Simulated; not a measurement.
**Charge state +1 of P_S in CdS (F-43m)**

How does the lattice of CdS (F-43m) respond to P_S at charge +1, and which states lie at the filling edge? The model is a cell of 54 host atoms with 1 S taken out and 1 P put in.

Program: an electronic-structure code. Level of theory: plane-wave PAW DFT, r2SCAN; relaxation and single points of a defect supercell at fixed charge in a uniform background. Results are calculated unless marked as measured.

### Step 1. Starting point

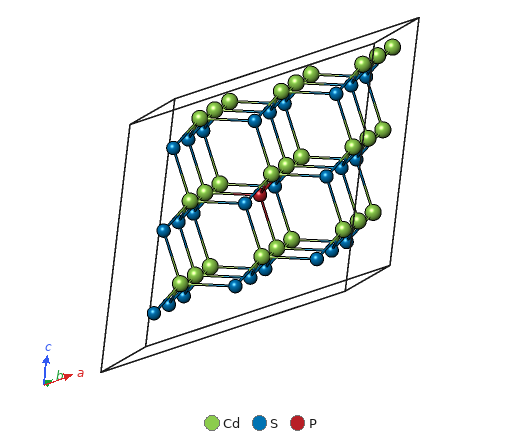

The cell as given, slightly off an axis (cadmium green, sulfur blue, phosphorus red).

The cell holds 54 atoms: 27 Cd, 26 S and 1 P. Its edges and angles: a = 12.471 Å, b = 12.471 Å, c = 12.471 Å, α = 60.0°, β = 60.0°, γ = 60.0°. It derives from CdS (space group F-43m). Nearest the centre at fractional (0.250, 0.583, 0.583): P10 at 0.00 Å, Cd17 at 2.55 Å, Cd29 at 2.55 Å, Cd33 at 2.55 Å, Cd35 at 2.55 Å, S26 at 4.16 Å, S12 at 4.16 Å, S8 at 4.16 Å. The cell carries charge +1.

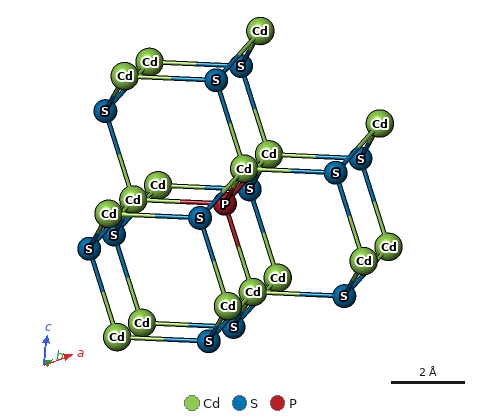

The atoms within 5 Å of the centre.

As a file:

```xyz
54
Lattice="0.0000 8.8180 8.8180 8.8180 0.0000 8.8180 8.8180 8.8180 0.0000" Properties=species:S:1:pos:R:3 pbc="T T T"
Cd    0.0000    0.0000    0.0000
S     4.4090    4.4090    4.4090
Cd    2.9393    2.9393    0.0000
S     7.3484    7.3484    4.4090
Cd    5.8787    5.8787    0.0000
S    10.2877   10.2877    4.4090
Cd    2.9393    0.0000    2.9393
S     7.3484    4.4090    7.3484
Cd    5.8787    2.9393    2.9393
P    10.2877    7.3484    7.3484
Cd    8.8180    5.8787    2.9393
S    13.2270   10.2877    7.3484
Cd    5.8787    0.0000    5.8787
S    10.2877    4.4090   10.2877
Cd    8.8180    2.9393    5.8787
S    13.2270    7.3484   10.2877
Cd   11.7574    5.8787    5.8787
S    16.1664   10.2877   10.2877
Cd    0.0000    2.9393    2.9393
S     4.4090    7.3484    7.3484
Cd    2.9393    5.8787    2.9393
S     7.3484   10.2877    7.3484
Cd    5.8787    8.8180    2.9393
S    10.2877   13.2270    7.3484
Cd    2.9393    2.9393    5.8787
S     7.3484    7.3484   10.2877
Cd    5.8787    5.8787    5.8787
S    10.2877   10.2877   10.2877
Cd    8.8180    8.8180    5.8787
S    13.2270   13.2270   10.2877
Cd    5.8787    2.9393    8.8180
S    10.2877    7.3484   13.2270
Cd    8.8180    5.8787    8.8180
S    13.2270   10.2877   13.2270
Cd   11.7574    8.8180    8.8180
S    16.1664   13.2270   13.2270
Cd    0.0000    5.8787    5.8787
S     4.4090   10.2877   10.2877
Cd    2.9393    8.8180    5.8787
S     7.3484   13.2270   10.2877
Cd    5.8787   11.7574    5.8787
S    10.2877   16.1664   10.2877
Cd    2.9393    5.8787    8.8180
S     7.3484   10.2877   13.2270
Cd    5.8787    8.8180    8.8180
S    10.2877   13.2270   13.2270
Cd    8.8180   11.7574    8.8180
S    13.2270   16.1664   13.2270
Cd    5.8787    5.8787   11.7574
S    10.2877   10.2877   16.1664
Cd    8.8180    8.8180   11.7574
S    13.2270   13.2270   16.1664
Cd   11.7574   11.7574   11.7574
S    16.1664   16.1664   16.1664
```

Known beforehand: the electronic dielectric constant, 6.49, and the static one, 10.34, computed on the host (DFPT, PBEsol, on the r2SCAN cell), and a cell off the functional's own equilibrium shifts the ionic part.

The cell's shortest repeat is 12.5 Å.

The total moment is held at 2 μB.

### Step 2. Geometry, r2SCAN

Random displacements of about 0.05 Å break the site symmetry at the start, so that the relaxation can reach a distorted minimum if there is one. Forces are taken at one point at (¼, ¼, ¼). The cell holds 1 electron fewer than the neutral one, with a uniform background that keeps it neutral on the whole. The moment is locked at 2 μB to get this spin state; other moments, where tried, are runs of their own.

qp1_M2.relax/input.yaml

```yaml
crystal:
  lattice:
    - [0.0, 2.93934313, 2.93934313]
    - [2.93934313, 0.0, 2.93934313]
    - [2.93934313, 2.93934313, 0.0]
  atoms:
    - { symbol: Cd, position: [0.0, 0.0, 0.0] }
    - { symbol: S, position: [0.75, 0.75, 0.75] }
  supercell: [3, 3, 3]
  defects: [{ substitution: { at: 9, symbol: P } }]
total_charge: 1
basis:
  ecutwfc: 500
  xc_grid: 2
hamiltonian:
  xc: r2scan
  pseudopotentials: { kind: paw, paw: { folder: soft_1 } }
kpoints:
  mp_grid: { grid: [1, 1, 1], shift: [0.25, 0.25, 0.25] }
magnetization:
  spin_polarized: true
  initial_magnetization: 2
  spin_locking: { lock_magnetization: hard }
scf:
  occupations: { method: fixed }
  max_iter: 100
output:
  forces: true
  charged_corrections: { epsilon: 6.49, static_epsilon: 10.34 }
relax:
  f_tol: 0.02
  max_steps: 80
  random_displacement: { amplitude: 0.05, seed: 1788 }
checkpoint:
  write: "../qp1_M2.relax.run"
  compress: false
  write_wavefunctions: true
  write_every: 100000
```

Command:

```
> dft run input.yaml --threads 4 --pin off --max-ram 15073MiB --backend cpu --events-out ev --progress --plain --runs-dir out
```

Numbers of over 12 decimals in the logs are rounded to 6 here.

Log:

```text
[... repeated set-up lines and file paths are left out, and long positions are rounded to six places ...]
Warning: This run holds its total moment fixed (magnetization.spin_locking.lock_magnetization: hard) and mixes its density by anderson or broyden (scf.mixing.algorithm, typed or taken by auto). [...]
Engine: dft, aarch64-unknown-linux-gnu
Pseudopotentials: kind: paw
Pseudopotential: Cd, paw, valence charge 20, recommended cutoff 500 eV (meta_gga), soft_1/Cd.paw
Pseudopotential: S, paw, valence charge 6, recommended cutoff 500 eV (meta_gga), soft_1/S.paw
Pseudopotential: P, paw, valence charge 5, recommended cutoff 500 eV (meta_gga), soft_1/P.paw
Functional definition: r2SCAN
  parameter k0 = 0.174
  parameter k1 = 0.065
  parameter a1 = 4.9479
  exchange = r2scan_x(k0 = k0, k1 = k1, a1 = a1)
  correlation = r2scan_c
Crystal: 54 atoms, lattice volume = 1371.338 Å³
Basis set: ecut = 500 eV, 34717 PW (Γ), exchange–correlation on 192×192×192 points (8 copies of the dense FFT grid, shifted against one another)
Bands: 422, of which v1, the nominal top of the filled ones, is band 350 counted from 1 (349 counted from 0)
Symmetry: 1 space group operations
k-points: 1
Non-local potential: Cd, projectors of the file, l = 0: 3, l = 1: 2, l = 2: 2, l = 3: 1
Non-local potential: S, projectors of the file, l = 0: 2, l = 1: 2, l = 2: 1
Non-local potential: P, projectors of the file, l = 0: 2, l = 1: 2, l = 2: 1
PAW form: soft (Blöchl's): semilocal exchange-correlation on the pseudo side does not see the compensation charge
PAW frozen core: Cd, regenerated for the run's functional (the file was generated under x = pbe(κ = 0.804, μ = 0.219515), c = pbe(β = 0.066725))
PAW frozen core: S, regenerated for the run's functional (the file was generated under x = pbe(κ = 0.804, μ = 0.219515), c = pbe(β = 0.066725))
PAW frozen core: P, regenerated for the run's functional (the file was generated under x = pbe(κ = 0.804, μ = 0.219515), c = pbe(β = 0.066725))
PAW one-centre angular grid: Cd, 590 points (default); XC on 160 Gauss nodes
PAW one-centre angular grid: S, 302 points (default); XC on 160 Gauss nodes
PAW one-centre angular grid: P, 302 points (default); XC on 160 Gauss nodes
Initial density: superposition of atomic densities (chi_scale 0.1, normalization cell, long waves kept (reshape's long-wave potential 0.14 eV rms))
Starting moments: Σ|m| = 2 μB on 54 of 54 sites
Initial wavefunctions: pseudopotential atomic-orbital guess
Functional: x = r2scan, c = r2scan; τ floored in thin density (d = 2e-4 eV/Å³)
iter 1 solved again at ethr=2.67e-3 eV; its pass at ethr=3.10e-3 eV (dr2=1.87e1 eV) is discarded
SCF iter   1: F=—  HF=-247599.678864 eV  |F-HF|=—  |Δ(HF+E_count)|=         —  Δρ=1.79e-2 (↑1.70e-2 ↓1.79e-2)  dr2=1.87e1  dr2_τ=1.02e-1  dr2_m=3.12e-2  M=2.000 μB ∫|m|=2.063 μB  β_m=1.20  ethr=2.67e-3  ⟨swp⟩=1.0  Hψ=3640  notcnv=0  defer=124
preconditioner: auto → Resta (q_TF=auto, 2.439 Å⁻¹)  ε∞=4.2  [insulator: Δε(μ)=0.298 eV  Ē_g=12.302 eV  n_scr=330 (ndim 8)  ℏωp=22.1 eV  f_vac=0.076  ε∞_Penn≈4.2]
spin=Collinear: Resta preconditioning applied to the charge; magnetization (m = ρ↑ − ρ↓) channel mixes plain (no charge-response kernel on spin).
SCF iter   2: F=—  HF=-247597.832431 eV  |F-HF|=—  |Δ(HF+E_count)|=    1.85e0  Δρ=1.15e-2 (↑1.15e-2 ↓1.12e-2)  dr2=6.94e0  dr2_τ=9.99e-2  dr2_m=1.64e-2  M=2.000 μB ∫|m|=2.314 μB  β_m=1.20  ethr=2.67e-3  ⟨swp⟩=2.0  Hψ=1157  notcnv=0  defer=139  κ⁻¹=1.0e0(r=1)
SCF iter   3: F=—  HF=-247598.106101 eV  |F-HF|=—  |Δ(HF+E_count)|=   2.74e-1  Δρ=6.20e-3 (↑5.38e-3 ↓6.20e-3)  dr2=2.25e0  dr2_τ=1.40e-2  dr2_m=2.22e-2  M=2.000 μB ∫|m|=2.410 μB  β_m=1.20  ethr=9.92e-4  ⟨swp⟩=2.5  Hψ=1374  notcnv=0  defer=140  κ⁻¹=4.9e-2(r=2)
SCF iter   4: F=—  HF=-247598.072394 eV  |F-HF|=—  |Δ(HF+E_count)|=   3.37e-2  Δρ=4.60e-3 (↑4.54e-3 ↓4.60e-3)  dr2=1.23e0  dr2_τ=9.30e-3  dr2_m=4.61e-4  M=2.000 μB ∫|m|=2.288 μB  β_m=1.20  ethr=3.22e-4  ⟨swp⟩=2.0  Hψ=1149  notcnv=0  defer=140  κ⁻¹=1.8e-2(r=3)
SCF iter   5: F=—  HF=-247598.251149 eV  |F-HF|=—  |Δ(HF+E_count)|=   1.79e-1  Δρ=3.33e-3 (↑1.28e-3 ↓3.33e-3)  dr2=8.99e-1  dr2_τ=3.44e-3  dr2_m=3.00e-2  M=2.000 μB ∫|m|=2.266 μB  β_m=1.20  ethr=1.75e-4  ⟨swp⟩=3.0  Hψ=1282  notcnv=0  defer=140  κ⁻¹=1.9e-3(r=4)
SCF iter   6: F=—  HF=-247598.200752 eV  |F-HF|=—  |Δ(HF+E_count)|=   5.04e-2  Δρ=1.59e-3 (↑1.16e-3 ↓1.59e-3)  dr2=1.74e-1  dr2_τ=8.49e-4  dr2_m=3.17e-3  M=2.000 μB ∫|m|=2.248 μB  β_m=1.20  ethr=1.28e-4  ⟨swp⟩=2.0  Hψ=1264  notcnv=0  defer=140  κ⁻¹=1.5e-3(r=5)
SCF iter   7: F=—  HF=-247598.200784 eV  |F-HF|=—  |Δ(HF+E_count)|=   3.15e-5  Δρ=5.45e-4 (↑5.38e-4 ↓5.45e-4)  dr2=1.44e-2  dr2_τ=1.55e-4  dr2_m=2.58e-4  M=2.000 μB ∫|m|=2.261 μB  β_m=1.20  ethr=2.48e-5  ⟨swp⟩=2.0  Hψ=1149  notcnv=0  defer=140  κ⁻¹=4.7e-4(r=6)
SCF iter   8: F=—  HF=-247598.204933 eV  |F-HF|=—  |Δ(HF+E_count)|=   4.15e-3  Δρ=3.32e-4 (↑3.27e-4 ↓3.32e-4)  dr2=5.31e-3  dr2_τ=4.77e-5  dr2_m=7.96e-5  M=2.000 μB ∫|m|=2.263 μB  β_m=1.20  ethr=2.05e-6  ⟨swp⟩=2.0  Hψ=1122  notcnv=0  defer=140  κ⁻¹=1.4e-4(r=7)
SCF iter   9: F=—  HF=-247598.206433 eV  |F-HF|=—  |Δ(HF+E_count)|=   1.50e-3  Δρ=1.65e-4 (↑1.45e-4 ↓1.65e-4)  dr2=1.70e-3  dr2_τ=1.21e-5  dr2_m=3.58e-5  M=2.000 μB ∫|m|=2.264 μB  β_m=1.20  ethr=7.58e-7  ⟨swp⟩=2.0  Hψ=1265  notcnv=0  defer=140  κ⁻¹=4.0e-5(r=8)
SCF iter  10: F=—  HF=-247598.206832 eV  |F-HF|=—  |Δ(HF+E_count)|=   3.99e-4  Δρ=8.18e-5 (↑7.98e-5 ↓8.18e-5)  dr2=2.99e-4  dr2_τ=2.58e-6  dr2_m=2.47e-6  M=2.000 μB ∫|m|=2.262 μB  β_m=1.20  ethr=2.43e-7  ⟨swp⟩=2.0  Hψ=1145  notcnv=0  defer=140  κ⁻¹=9.1e-6(r=8)
SCF iter  11: F=—  HF=-247598.206997 eV  |F-HF|=—  |Δ(HF+E_count)|=   1.65e-4  Δρ=3.78e-5 (↑3.13e-5 ↓3.78e-5)  dr2=1.40e-4  dr2_τ=6.10e-7  dr2_m=1.37e-6  M=2.000 μB ∫|m|=2.262 μB  β_m=1.20  ethr=4.27e-8  ⟨swp⟩=2.0  Hψ=1196  notcnv=0  defer=140  κ⁻¹=8.0e-6(r=8)
SCF iter  12: F=—  HF=-247598.207008 eV  |F-HF|=—  |Δ(HF+E_count)|=   1.05e-5  Δρ=1.65e-5 (↑1.65e-5 ↓1.61e-5)  dr2=9.03e-6  dr2_τ=2.07e-7  dr2_m=2.88e-7  M=2.000 μB ∫|m|=2.262 μB  β_m=1.20  ethr=1.43e-9  ⟨swp⟩=3.0  Hψ=2935  notcnv=0  κ⁻¹=1.6e-6(r=8)
SCF iter  13: F=—  HF=-247598.207014 eV  |F-HF|=—  |Δ(HF+E_count)|=   5.65e-6  Δρ=9.48e-6 (↑9.32e-6 ↓9.48e-6)  dr2=2.48e-6  dr2_τ=6.37e-8  dr2_m=8.14e-8  M=2.000 μB ∫|m|=2.262 μB  β_m=1.20  ethr=1.29e-9  ⟨swp⟩=4.0  Hψ=2466  notcnv=0  κ⁻¹=4.4e-6(r=8)
SCF iter  14: F=-247598.207017 eV  HF=-247598.207016 eV  |F-HF|=6.59e-7  |Δ(HF+E_count)|=   2.35e-6  Δρ=5.67e-6 (↑5.22e-6 ↓5.67e-6)  dr2=1.25e-6  dr2_τ=1.76e-8  dr2_m=1.94e-8  M=2.000 μB ∫|m|=2.262 μB  ethr=3.55e-10  ⟨swp⟩=3.5  Hψ=1985  notcnv=0
[...]
SCF iter   7: F=—  HF=-247598.657860 eV  |F-HF|=—  |Δ(HF+E_count)|=   4.88e-6  Δρ=1.49e-5 (↑1.28e-5 ↓1.49e-5)  dr2=1.58e-5  dr2_τ=1.14e-7  dr2_m=4.12e-7  M=2.000 μB ∫|m|=2.255 μB  β_m=1.20  ethr=1.47e-8  ⟨swp⟩=2.5  Hψ=1146  notcnv=0  defer=131  κ⁻¹=2.9e-5(r=6)
SCF iter   8: F=—  HF=-247598.657058 eV  |F-HF|=—  |Δ(HF+E_count)|=   8.01e-4  Δρ=8.42e-6 (↑8.42e-6 ↓7.87e-6)  dr2=1.82e-6  dr2_τ=2.78e-8  dr2_m=3.04e-8  M=2.000 μB ∫|m|=2.256 μB  β_m=1.20  ethr=2.26e-9  ⟨swp⟩=2.0  Hψ=1145  notcnv=0  defer=131  κ⁻¹=6.9e-6(r=7)
SCF iter   9: F=—  HF=-247598.657059 eV  |F-HF|=—  |Δ(HF+E_count)|=   8.66e-7  Δρ=5.34e-6 (↑5.11e-6 ↓5.34e-6)  dr2=6.34e-7  dr2_τ=1.13e-8  dr2_m=3.19e-9  M=2.000 μB ∫|m|=2.256 μB  β_m=1.20  ethr=2.60e-10  ⟨swp⟩=2.0  Hψ=1145  notcnv=0  defer=131  κ⁻¹=1.3e-6(r=8)
SCF iter  10: F=—  HF=-247598.657060 eV  |F-HF|=—  |Δ(HF+E_count)|=   5.72e-7  Δρ=1.10e-6 (↑1.04e-6 ↓1.10e-6)  dr2=6.03e-8  dr2_τ=4.59e-10  dr2_m=1.49e-9  M=2.000 μB ∫|m|=2.256 μB  β_m=1.20  ethr=1.43e-11  ⟨swp⟩=3.0  Hψ=2962  notcnv=0  κ⁻¹=5.6e-6(r=8)
SCF iter  11: F=-247598.657060 eV  HF=-247598.657060 eV  |F-HF|=1.47e-8  |Δ(HF+E_count)|=   4.50e-8  Δρ=7.15e-7 (↑7.15e-7 ↓6.94e-7)  dr2=2.17e-8  dr2_τ=1.77e-10  dr2_m=8.86e-11  M=2.000 μB ∫|m|=2.256 μB  ethr=8.61e-12  ⟨swp⟩=4.0  Hψ=2250  notcnv=0
SCF 6 converged in 11 iterations: F = -247598.657060 eV  dr2 = 2.17e-8
relax step   6: F+E_penalty+E_count = -247598.65705995 eV  Δ(F+E_penalty+E_count) = -2.722e-3 eV  max|allowed force component| = 9.917e-3 eV/Å  Δτ_max = 0.0187 Å  (11 SCF iters, accepted)
NSCF: frozen V_eff on 1 k-points
the search or the solves at the SCF's close may have found levels that the self-consistency loop had missed (the run counts none). By its estimate they hold under 1e-12 electrons; where the run keeps them, the occupations were computed again with them
the band table was solved once a step of the walk had ended and its energy, with any forces and stress, was formed, with the checks that follow a solve (3482 applications of the Hamiltonian). They found nothing against the state; [...]
iter 1 solved again at ethr=3.14e-12 eV; its pass at ethr=3.10e-3 eV (dr2=2.20e-8 eV) is discarded
SCF iter   1: F=—  HF=-247598.657060 eV  |F-HF|=—  |Δ(HF+E_count)|=         —  Δρ=7.15e-7 (↑7.15e-7 ↓6.95e-7)  dr2=2.16e-8  dr2_τ=1.77e-10  dr2_m=8.87e-11  M=2.000 μB ∫|m|=2.256 μB  β_m=1.20  ethr=3.14e-12  ⟨swp⟩=2.0  Hψ=2690  notcnv=0
SCF iter   2: F=-247598.657060 eV  HF=-247598.657060 eV  |F-HF|=1.07e-8  |Δ(HF+E_count)|=   6.11e-9  Δρ=5.38e-7 (↑5.38e-7 ↓5.31e-7)  dr2=1.31e-8  dr2_τ=9.42e-11  dr2_m=1.03e-11  M=2.000 μB ∫|m|=2.256 μB  ethr=3.09e-12  ⟨swp⟩=2.5  Hψ=1553  notcnv=0
SCF 7 converged in 2 iterations: F = -247598.657060 eV  dr2 = 1.31e-8
NSCF: frozen V_eff on 1 k-points
the band table was solved once a step of the walk had ended and its energy, with any forces and stress, was formed, with the checks that follow a solve (2383 applications of the Hamiltonian). They found nothing against the state; [...]
SCF converged after 2 iterations
Stability not checked: this state was not tested for a lower state beside it, because the mixer in use, unlike msr1, does not test its closes by its own steps (another_mixer; see scf.mixing.algorithm and scf.lower_state_search)
Magnetization: 2.0000 μB (351.0000 up, 349.0000 down)
Absolute magnetization: 2.2631 μB (∫|ρ↑−ρ↓|, with the PAW one-centre terms)
Spin contamination: 0.0101 ħ² per cell (⟨S²⟩ above its minimum at these occupations)
Per-site moments (μB) at R_I (Å): [(0.000444406, 1.045018), (0.012647, 1.045242), (0.00173338, 1.041837), [... 51 left out ...]
Free energy (F): -247598.657060 eV
Harris-Foulkes:  -247598.657060 eV  (|F-HF|=1.07e-8)
Internal energy: -247598.657060 eV  (E = F + TS)
E sigma→0 (E₀):  -247598.657060 eV
Fermi energy:    6.291874 (↑ 6.291874, ↓ 6.196735) eV
--- Per-component energies (eV) ---
  E_band       = -14600.691785
  E_kinetic    = 14686.660337
  E_local      = -110073.407568  (includes V_loc(G=0)·N_el)
  E_nonlocal   = 4201.580481
  E_hartree    = 50095.998201
  E_xc         = -6249.042463
  E_vxc        = -8209.708958  (∫ρ·V_xc dr)
  E_paw        = -127896.858519  (= ΣΔE_a)
  E_vpaw       = -15910.789316  (= ΣTr[D̂ρ^β])
  E_aug_tail   = 0.000386  (compensation charges beyond the density's cutoff)
  E_vtau       = 512.976290  (kinetic-family band-sum trace: ∫τ·v_τ [+ j·A + Jᵃ·Aᵃ] dr)
  E_ewald      = -72345.394488
  E_core_change = -18.193425  (= ΣΔE_core)
  E_smearing   = -0.000000  (= −TS)
  E_closure    = -0.000000  (closes the sum)
  E_deformation_potential = 12.492000  (in the stress; not in F)
  Σ components = -247598.657060   (vs F -247598.657060, Δ=0.00e0)
--- Forces (eV/Å), atoms counted from 1 ---
  atom   1  Cd     0.00120402    -0.00448703     0.00364757
  atom   2  S      0.00647942    -0.00553264    -0.00039771
  [... 7 atoms left out ...]
  atom  10  P      0.00517397     0.00707619     0.00089967
  [... 1 atom left out ...]
  atom  12  S     -0.00593234     0.00014789    -0.00821244
  [... 3 atoms left out ...]
  atom  16  S     -0.00007903    -0.00386318    -0.00654825
  atom  17  Cd    -0.00359298     0.00054042     0.00350365
  [... 11 atoms left out ...]
  atom  29  Cd     0.00225940    -0.00539119     0.00174772
  [... 3 atoms left out ...]
  atom  33  Cd    -0.00201900    -0.00063343    -0.00282529
  [... 1 atom left out ...]
  atom  35  Cd    -0.00341111    -0.00991700    -0.00598598
  [... 10 atoms left out ...]
  atom  46  S     -0.00007880    -0.00094726     0.00065004
  [... 1 atom left out ...]
  atom  48  S      0.00116636    -0.00105279    -0.00590198
  [... 3 atoms left out ...]
  atom  52  S     -0.00288357     0.00299021    -0.00147438
  [... 2 atoms left out ...]
  max |Σ_I F_I| component: 3.06e-3 eV/Å
--- Charged-cell corrections in eV (Makov–Payne, q = +1.000 e, ε = 10.340) ---
  F (periodic)     = -247598.657060  (uncorrected; the corrections below are reported, never added to it)
  E_corr1          = +0.181020  (monopole, q²α_M/2εL)
  F Makov-Payne    = -247598.476040  (F + E_corr1; no measured alignment; for a localised charge, not one spread in a band: unchecked)
  no potential alignment in this run, which stands beside a crystal: run the host's input off dft write-host-input, and read the two finished runs by dft place-levels (neither reads a slab, a wire or a sheet, whose cell leaves a vacuum)
--- Band table (eV) ---
  k-point 0 ↑: bands = ["-97.9951", "-97.9945", "-97.9939", "-97.8035", [... 414 left out ...] "13.9074", "13.9917", "14.0909", "14.0913"]
  k-point 0 ↓: bands = ["-97.9581", "-97.9576", "-97.9569", "-97.7930", [... 414 left out ...] "13.9307", "14.0082", "14.1179", "14.1184"]
--- Relaxed structure (6 steps of the walk, 5 accepted, 0 SCFs on fresh bases) ---
  F+E_penalty+E_count = -247598.65705995 eV   max|allowed force component| = 9.917e-3 eV/Å
  atoms:
    - { symbol: Cd, position: [-0.000327, -0.000148, 0.000449] }
    - { symbol: S, position: [0.249576, 0.249086, 0.249583] }
    [... 7 atoms left out ...]
    - { symbol: P, position: [0.251151, 0.584605, 0.584709] }
    [... 1 atom left out ...]
    - { symbol: S, position: [0.251007, 0.584450, 0.917792] }
    [... 3 atoms left out ...]
    - { symbol: S, position: [0.251037, 0.917449, 0.584680] }
    - { symbol: Cd, position: [-0.005562, 0.665895, 0.666123] }
    [... 11 atoms left out ...]
    - { symbol: Cd, position: [0.332482, 0.327794, 0.666191] }
    [... 3 atoms left out ...]
    - { symbol: Cd, position: [0.332379, 0.665820, 0.328167] }
    [... 1 atom left out ...]
    - { symbol: Cd, position: [0.333291, 0.666428, 0.666886] }
    [... 10 atoms left out ...]
    - { symbol: S, position: [0.915552, 0.582155, 0.582576] }
    [... 1 atom left out ...]
    - { symbol: S, position: [0.918305, 0.583675, 0.915890] }
    [... 3 atoms left out ...]
    - { symbol: S, position: [0.918168, 0.915744, 0.583894] }
    [... 2 atoms left out ...]
```

Wall time 11 min (4 threads of Arm Neoverse V2, shared host); peak memory 8.1 GiB; 44 min of CPU time.

The steps of the relaxation:

```csv
step,energy less that of the first step (eV),largest force component (eV/Å)
1,0.0000,0.5849
2,-0.4021,0.1658
3,-0.4406,0.0727
4,-0.4393,0.1671
5,-0.4473,0.0238
6,-0.4500,0.0099
```

Relaxation step 4 was tried and not accepted.

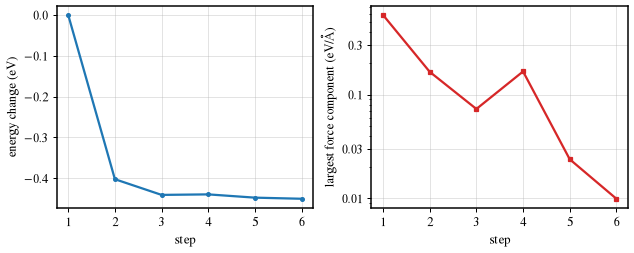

Energy and largest force along the relaxation.

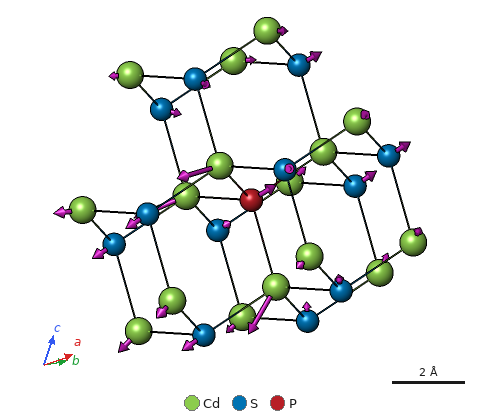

Displacements in the relaxation from the typed sites near the centre, exaggerated, the mean shift taken out; the longest in the cell stands for 0.08 Å.

The atoms that moved most (Å, from the sites as typed, ahead of the random displacement, the mean shift of all atoms taken out):

```csv
atom,dx,dy,dz,length
Cd33,-0.055,-0.055,-0.014,0.079
Cd29,-0.055,-0.013,-0.055,0.079
Cd17,-0.013,-0.055,-0.054,0.079
P10,0.021,0.021,0.023,0.038
Cd27,-0.029,-0.012,-0.012,0.034
S8,-0.021,-0.019,-0.019,0.034
Cd11,-0.012,-0.011,-0.029,0.033
S28,0.020,0.017,0.019,0.033
```

The largest force component ends at 0.0099 eV/Å, within the tolerance of 0.02 eV/Å. The energy fell by 0.45 eV, counted from the randomly displaced start.

Neighbours of P10 at the end:

```csv
atom,distance (Å)
Cd35,2.506
Cd33,2.614
Cd17,2.615
Cd29,2.616
S14,4.139
S26,4.139
S22,4.140
S48,4.140
S52,4.141
S6,4.141
S16,4.150
S28,4.152
S12,4.152
```

(Part 1 of 2 ends here.)

[Logs are printed without paths, hosts, clocks, repeated set-up lines and the standing remarks that a program may print on its own settings, such as how far it seeks lower states.]

[Hosts, paths, dates, database ids (printed as entryN), source tags and the programs' standing remarks are cut or masked in the printed files.]

[A defect's name tells the site on which it was built; relaxed atoms can leave that site.]

[For some hosts the program warned that the k-mesh of the response run may be too coarse for force constants and the static dielectric constant; such warnings are not shown here.]
